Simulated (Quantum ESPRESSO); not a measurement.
**HfO$_{2}$: relaxation of cell and atoms (part 1 of 2)**

The run: relaxation of cell and atoms of HfO$_{2}$ (Pca2₁, 12 atoms in the cell). Method and program: Kohn-Sham DFT of a periodic cell, PBEsol, PseudoDojo 0.4.1 SR PBEsol standard, no spin polarisation (Quantum ESPRESSO 7.5).

The structure derives from a Materials Project entry.

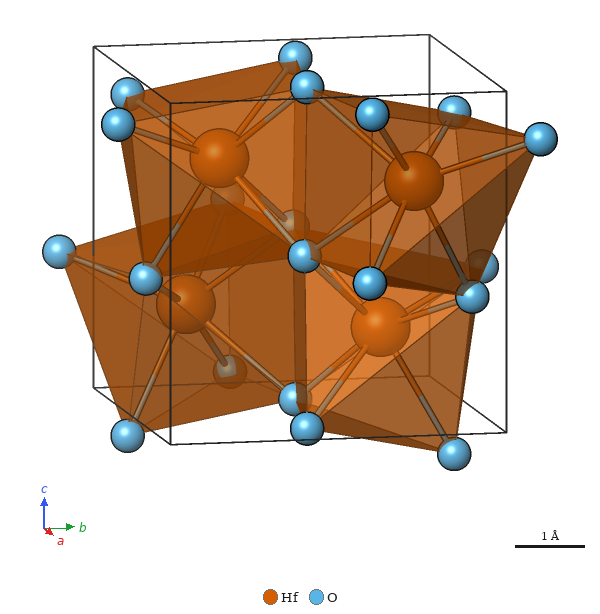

*The input geometry (polyhedral view of the cell of the calculation, seen slightly off an axis; polyhedra are completed across the faces of the cell).*

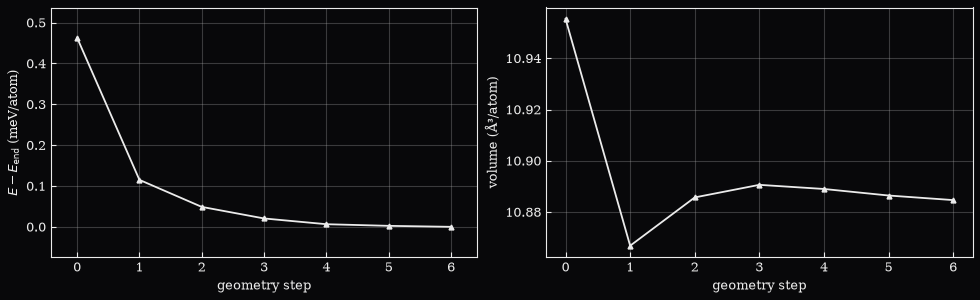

*Progress of the relaxation, step by step (steps are counted from 0).*

The largest moves relative to the cell, 0.007 Å, are those of O7, O8, O9 and O10. By element the largest moves are O 0.007 Å, Hf 0.004 Å. Cell: a 5.219 → 5.207 Å (−0.2 %), b 5.005 → 4.997 Å (−0.2 %), c 5.033 → 5.020 Å (−0.2 %). Volume −0.6 %. Among the contacts that change: Hf1–O8 2.227 → 2.216 Å, Hf1–O9 2.134 → 2.123 Å, Hf1–O5 2.121 → 2.116 Å, Hf1–O11 2.025 → 2.021 Å. The space group stays Pca2_1 (No. 29). After 6 geometry steps the energy has fallen by 0.5 meV per atom. Largest force component: 0.077 eV/Å at the start, 0.0072 eV/Å at the end. (Atoms are counted from 1 in the order of the input.)

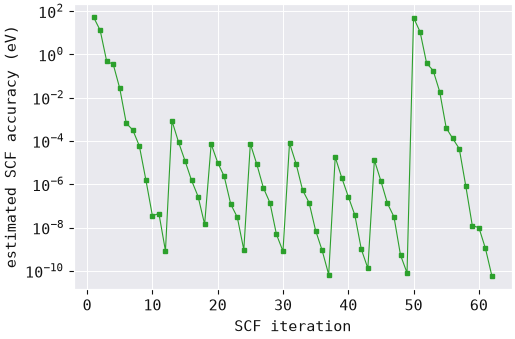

*Convergence of the self-consistent field: estimated SCF accuracy against the iteration.*

The field takes 62 iterations in all.

The input that produced these results follows, with the program's output.

## Input file
```
&CONTROL
  calculation = 'vc-relax'
  prefix = 'pwscf'
  outdir = './tmp'
  pseudo_dir = './pseudo'
  tprnfor = .true.
  tstress = .true.
  disk_io = 'low'
  nstep = 40
  forc_conv_thr = 0.0004
  etot_conv_thr = 1d-05
/
&SYSTEM
  ibrav = 0
  A = 5.21946336
  nat = 12
  ntyp = 2
  ecutwfc = 84
  nbnd = 62
  occupations = 'smearing'
  smearing = 'fd'
  degauss = 0.00367493
/
&ELECTRONS
  conv_thr = 2.4d-09
  electron_maxstep = 120
  mixing_beta = 0.5
/
&IONS
  ion_dynamics = 'bfgs'
/
&CELL
  cell_dynamics = 'bfgs'
  press = 0
  press_conv_thr = 0.3
/
ATOMIC_SPECIES
Hf   178.4900 Hf.upf
O     15.9990 O.upf
CELL_PARAMETERS alat
   1.0000000000    0.0000000000    0.0000000000
   0.0000000000    0.9588655662    0.0000000000
   0.0000000000    0.0000000000    0.9642150357
ATOMIC_POSITIONS alat
Hf     0.9669940000    0.7023889908    0.7149079335
Hf     0.5330060000    0.7023889908    0.2328004157
Hf     0.4669940000    0.2564765754    0.7149079335
Hf     0.0330060000    0.2564765754    0.2328004157
O      0.6321274500    0.8904460973    0.8478027125
O      0.8678725500    0.8904460973    0.3656951946
O      0.2339485200    0.5176752664    0.4746757244
O      0.2660514800    0.5176752664    0.9567832422
O      0.7660514800    0.4411902998    0.9567832422
O      0.7339485200    0.4411902998    0.4746757244
O      0.1321274500    0.0684194689    0.8478027125
O      0.3678725500    0.0684194689    0.3656951946
K_POINTS automatic
3 3 3 0 0 0
```

Launch command:
```bash
OMP_NUM_THREADS=1 pw.x -in pw.in > pw.out
```

## What the program printed
```
This program is part of the open-source Quantum ESPRESSO suite
     for quantum simulation of materials; please cite
         "P. Giannozzi et al., J. Phys.:Condens. Matter 21 395502 (2009);
         "P. Giannozzi et al., J. Phys.:Condens. Matter 29 465901 (2017);
         "P. Giannozzi et al., J. Chem. Phys. 152 154105 (2020);
          URL
     in publications or presentations arising from this work. More details at

     Message from routine setup:
     using ibrav=0 with symmetry is DISCOURAGED, use correct ibrav instead

     G-vector sticks info
     --------------------
     sticks:   dense  smooth     PW     G-vecs:    dense   smooth      PW
     Sum        2487    2487    677                92301    92301   13045

     Using Slab Decomposition

     bravais-lattice index     =            0
     lattice parameter (alat)  =       9.8634  a.u.
     unit-cell volume          =     887.1678 (a.u.)^3
     number of atoms/cell      =           12
     number of atomic types    =            2
     number of electrons       =        96.00
     number of Kohn-Sham states=           62
     kinetic-energy cutoff     =      84.0000  Ry
     charge density cutoff     =     336.0000  Ry
     scf convergence threshold =      2.4E-09
     mixing beta               =       0.5000
     number of iterations used =            8  plain     mixing
     energy convergence thresh.=      1.0E-05
     force convergence thresh. =      4.0E-04
     press convergence thresh. =      3.0E-01
     Exchange-correlation= PBESOL
                           (   1   4  10   8   0   0   0)
     nstep                     =           40

     celldm(1)=   9.863356  celldm(2)=   0.000000  celldm(3)=   0.000000
     celldm(4)=   0.000000  celldm(5)=   0.000000  celldm(6)=   0.000000

     crystal axes: (cart. coord. in units of alat)
               a(1) = (   1.000000   0.000000   0.000000 )
               a(2) = (   0.000000   0.958866   0.000000 )
               a(3) = (   0.000000   0.000000   0.964215 )

     reciprocal axes: (cart. coord. in units 2 pi/alat)
               b(1) = (  1.000000  0.000000  0.000000 )
               b(2) = (  0.000000  1.042899  0.000000 )
               b(3) = (  0.000000  0.000000  1.037113 )

     PseudoPot. # 1 for Hf read from file:
     Hf.upf
     Pseudo is Norm-conserving + core correction, Zval = 12.0
     Generated using ONCVPSP code by D. R. Hamann
     Using radial grid of 1656 points,  8 beta functions with:
                l(1) =   0
                l(2) =   0
                l(3) =   1
                l(4) =   1
                l(5) =   2
                l(6) =   2
                l(7) =   3
                l(8) =   3

     PseudoPot. # 2 for O  read from file:
     O.upf
     Pseudo is Norm-conserving + core correction, Zval =  6.0
     Generated using ONCVPSP code by D. R. Hamann
     Using radial grid of  936 points,  5 beta functions with:
                l(1) =   0
                l(2) =   0
                l(3) =   1
                l(4) =   1
                l(5) =   2

     atomic species   valence    mass     pseudopotential
     Hf               12.00   178.49000     Hf( 1.00)
     O                 6.00    15.99900     O ( 1.00)

      4 Sym. Ops. (no inversion) found ( 3 have fractional translation)

   Cartesian axes

     site n.     atom                  positions (alat units)
         1        Hf     tau(   1) = (   0.9669940   0.7023890   0.7149079  )
         2        Hf     tau(   2) = (   0.5330060   0.7023890   0.2328004  )
         3        Hf     tau(   3) = (   0.4669940   0.2564766   0.7149079  )
         4        Hf     tau(   4) = (   0.0330060   0.2564766   0.2328004  )
         5        O      tau(   5) = (   0.6321275   0.8904461   0.8478027  )
         6        O      tau(   6) = (   0.8678725   0.8904461   0.3656952  )
         7        O      tau(   7) = (   0.2339485   0.5176753   0.4746757  )
         8        O      tau(   8) = (   0.2660515   0.5176753   0.9567832  )
         9        O      tau(   9) = (   0.7660515   0.4411903   0.9567832  )
        10        O      tau(  10) = (   0.7339485   0.4411903   0.4746757  )
        11        O      tau(  11) = (   0.1321275   0.0684195   0.8478027  )
        12        O      tau(  12) = (   0.3678726   0.0684195   0.3656952  )

     number of k points=     8  Fermi-Dirac smearing, width (Ry)=  0.0037
                       cart. coord. in units 2pi/alat
        k(    1) = (   0.0000000   0.0000000   0.0000000), wk =   0.0740741
        k(    2) = (   0.0000000   0.0000000   0.3457044), wk =   0.1481481
        k(    3) = (   0.0000000   0.3476330   0.0000000), wk =   0.1481481
        k(    4) = (   0.0000000   0.3476330   0.3457044), wk =   0.2962963
        k(    5) = (   0.3333333   0.0000000   0.0000000), wk =   0.1481481
        k(    6) = (   0.3333333   0.0000000   0.3457044), wk =   0.2962963
        k(    7) = (   0.3333333   0.3476330   0.0000000), wk =   0.2962963
        k(    8) = (   0.3333333   0.3476330   0.3457044), wk =   0.5925926

     Dense  grid:    92301 G-vectors     FFT dimensions: (  60,  60,  60)

     Initial potential from superposition of free atoms

     starting charge      95.9932, renormalised to      96.0000
     Starting wfcs are   72 randomized atomic wfcs

     Self-consistent Calculation

     iteration #  1     ecut=    84.00 Ry     beta= 0.50
     Davidson diagonalization with overlap
     ethr =  1.00E-02,  avg # of iterations =  2.0

     total energy              =    -715.33163279 Ry
     estimated scf accuracy    <       3.83029055 Ry

     iteration #  2     ecut=    84.00 Ry     beta= 0.50
     Davidson diagonalization with overlap
     ethr =  3.99E-03,  avg # of iterations =  2.6

     total energy              =    -716.53059855 Ry
     estimated scf accuracy    <       0.91982630 Ry

     iteration #  3     ecut=    84.00 Ry     beta= 0.50
     Davidson diagonalization with overlap
     ethr =  9.58E-04,  avg # of iterations =  2.0

     total energy              =    -716.67597871 Ry
     estimated scf accuracy    <       0.03529510 Ry

     iteration #  4     ecut=    84.00 Ry     beta= 0.50
     Davidson diagonalization with overlap
     ethr =  3.68E-05,  avg # of iterations =  6.4

     total energy              =    -716.68458236 Ry
     estimated scf accuracy    <       0.02592704 Ry

     iteration #  5     ecut=    84.00 Ry     beta= 0.50
     Davidson diagonalization with overlap
     ethr =  2.70E-05,  avg # of iterations =  2.6

     total energy              =    -716.68676216 Ry
     estimated scf accuracy    <       0.00199777 Ry

     iteration #  6     ecut=    84.00 Ry     beta= 0.50
     Davidson diagonalization with overlap
     ethr =  2.08E-06,  avg # of iterations =  8.9

     total energy              =    -716.68727470 Ry
     estimated scf accuracy    <       0.00004839 Ry

     iteration #  7     ecut=    84.00 Ry     beta= 0.50
     Davidson diagonalization with overlap
     ethr =  5.04E-08,  avg # of iterations =  3.5

     total energy              =    -716.68728938 Ry
     estimated scf accuracy    <       0.00002326 Ry

     iteration #  8     ecut=    84.00 Ry     beta= 0.50
     Davidson diagonalization with overlap
     ethr =  2.42E-08,  avg # of iterations =  2.0

     total energy              =    -716.68728978 Ry
     estimated scf accuracy    <       0.00000433 Ry

     iteration #  9     ecut=    84.00 Ry     beta= 0.50
     Davidson diagonalization with overlap
     ethr =  4.51E-09,  avg # of iterations =  2.0

     total energy              =    -716.68729090 Ry
     estimated scf accuracy    <       0.00000012 Ry

     iteration # 10     ecut=    84.00 Ry     beta= 0.50
     Davidson diagonalization with overlap
     ethr =  1.28E-10,  avg # of iterations =  4.0

     total energy              =    -716.68729094 Ry
     estimated scf accuracy    <          2.6E-09 Ry

[... 42 further cycles ...]
     iteration #  4     ecut=    84.00 Ry     beta= 0.50
     Davidson diagonalization with overlap
     ethr =  2.95E-05,  avg # of iterations =  6.5

     total energy              =    -716.68645069 Ry
     estimated scf accuracy    <       0.01309308 Ry

     iteration #  5     ecut=    84.00 Ry     beta= 0.50
     Davidson diagonalization with overlap
     ethr =  1.36E-05,  avg # of iterations =  2.5

     total energy              =    -716.68735677 Ry
     estimated scf accuracy    <       0.00138467 Ry
```

Timing: the PBEsol cell relaxation behind this (12 atoms in its input) took 15 min on one thread of Arm Neoverse V1. The host was shared, so the time is rough.
